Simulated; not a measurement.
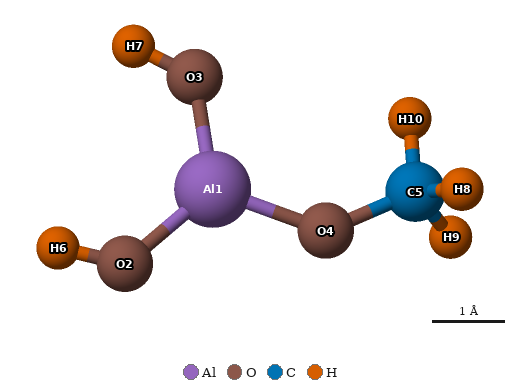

Fig. 1: The structure as given in the input (ball-and-stick view, seen at a tilt; atoms are numbered from 1 in the order of the input). Sticks mark near contacts.

## CH5AlO3: single-point calculation

System: CH5AlO3.
Method: RKS B2PLYP (frozen core)/def2-TZVPP.

The geometry comes from this level: PBE0-D4/def2-TZVP.

Input
```yaml
crystal:
  periodic: [false, false, false]
  atoms:
    - {symbol: Al, position_ang: [-0.611879, -0.631831, -0.016027]}
    - {symbol: O, position_ang: [-0.882352, -2.156779, 0.655968]}
    - {symbol: O, position_ang: [-1.767596, 0.600065, -0.121033]}
    - {symbol: O, position_ang: [0.919740, -0.330076, -0.620409]}
    - {symbol: C, position_ang: [1.517394, 0.775261, -1.233476]}
    - {symbol: H, position_ang: [-1.714135, -2.439081, 1.028452]}
    - {symbol: H, position_ang: [-2.667158, 0.538942, 0.191032]}
    - {symbol: H, position_ang: [2.378766, 1.109674, -0.645295]}
    - {symbol: H, position_ang: [1.878214, 0.500819, -2.230568]}
    - {symbol: H, position_ang: [0.828553, 1.621535, -1.340953]}
basis:
  gaussian: {orbitals: def2-TZVPP}
hamiltonian: {xc: {name: B2PLYP}}
```

Command:
```bash
dft run in.yaml --threads 8 --pin off --events-out ev --progress --plain --max-ram 19148MiB
```

The program's output
```
Functional definition: B2PLYP
  name "B2PLYP"
  cite "Grimme, J. Chem. Phys. 124, 034108 (2006) doi:10.1063/1.2148954"
  cite "Becke, Phys. Rev. A 38, 3098 (1988) doi:10.1103/PhysRevA.38.3098"
  cite "Lee, Yang & Parr, Phys. Rev. B 37, 785 (1988) doi:10.1103/PhysRevB.37.785"
  parameter a = 0.53
  parameter c = 0.27
  exchange = (1 - a)*b88_x + a*exact_x
  correlation = (1 - c)*lyp_c + c*(mp2_os + mp2_ss)
1439 factors; integrals over basis functions are off by at most 8.9e-4 eV
mean field evaluation 1: about -13837.0962 eV, gradient 8.1e1 eV
mean field evaluation 2: about -13837.1972 eV, gradient 8.1e1 eV
mean field evaluation 4: about -13847.8167 eV, gradient 5.0e0 eV
mean field evaluation 8: about -13847.8943 eV, gradient 5.5e-1 eV
mean field evaluation 16: about -13847.8949 eV, gradient 2.0e-4 eV
mean field -13847.89485733 eV, -508.9007495665 hartree, gradient 9.4e-6 eV, S^2 0.000000; 0 other end points of the search recorded, 0 dependent functions left out
9 core orbitals not correlated: weight in the atoms' cores, before any rotation towards them, 1.000 or more for the frozen orbitals, at most 0.000 for the correlated occupied ones
reference -13847.89503682 eV, -508.9007561628 hartree; 15, 15 occupied and 212, 212 virtual orbitals, 1439 factors
second order -31.67230970 eV of doubles, -0.00000000 eV of singles
Total energy: -13856.44656044 eV, -509.2150188594 hartree
```

Summary

```tsv
quantity	value
outcome	converged
total energy	−13856.4466 eV
mean-field energy	−13847.8950 eV
SCF solution under orbital rotations	stable
hardware	8 threads of Intel Xeon @ 2.50GHz, 31 GiB of memory available, shared host
wall time	2.2 s (CPU time 15 s)
peak memory	0.58 GiB
```
